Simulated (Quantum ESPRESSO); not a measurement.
# Electron bands of CdF₂

CdF₂, cubic, space group Fm3̄m (No. 225); a = 5.388 Å. These bands were taken from a PBE calculation by Quantum ESPRESSO (a plane-wave cutoff of 1279 eV). Dots are the computed points. Zero is the top of the valence band.

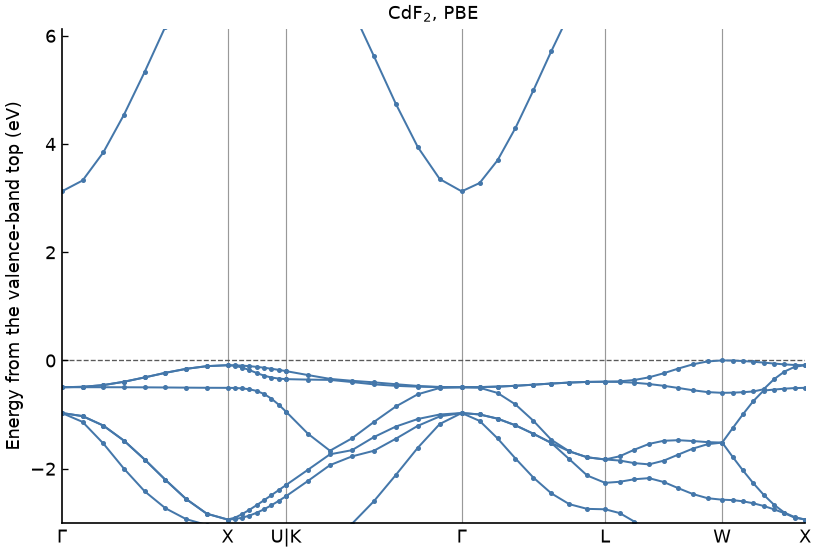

On the lines shown, the highest filled state is at W, the lowest empty one at Γ. That makes an indirect gap of 3.12 eV. Vertical transitions start at 3.62 eV, at Γ. Gaps from PBE tend to fall short of measured ones, often by a third or more. The run leaves out spin–orbit coupling, which splits some of these bands by up to a few tenths of an eV.

Wall times in the study that this comes from, which may hold more runs than are used here (Quantum ESPRESSO's pw.x, PBE, CdF2, 3 atoms, cutoff 94 Ry), all on 4 MPI ranks of Intel Xeon Platinum 8259CL at 2.50GHz (Skylake/Cascade Lake), shared host:

| run | k-mesh | wall time |
| --- | --- | --- |
| SCF | 6×6×6 | 14 s |
| bands at fixed density | – | 10 s |

Each time is that of one step. Some steps read the files of earlier runs, which need not all be listed here.

[This study's Quantum ESPRESSO runs used version 7.5.]
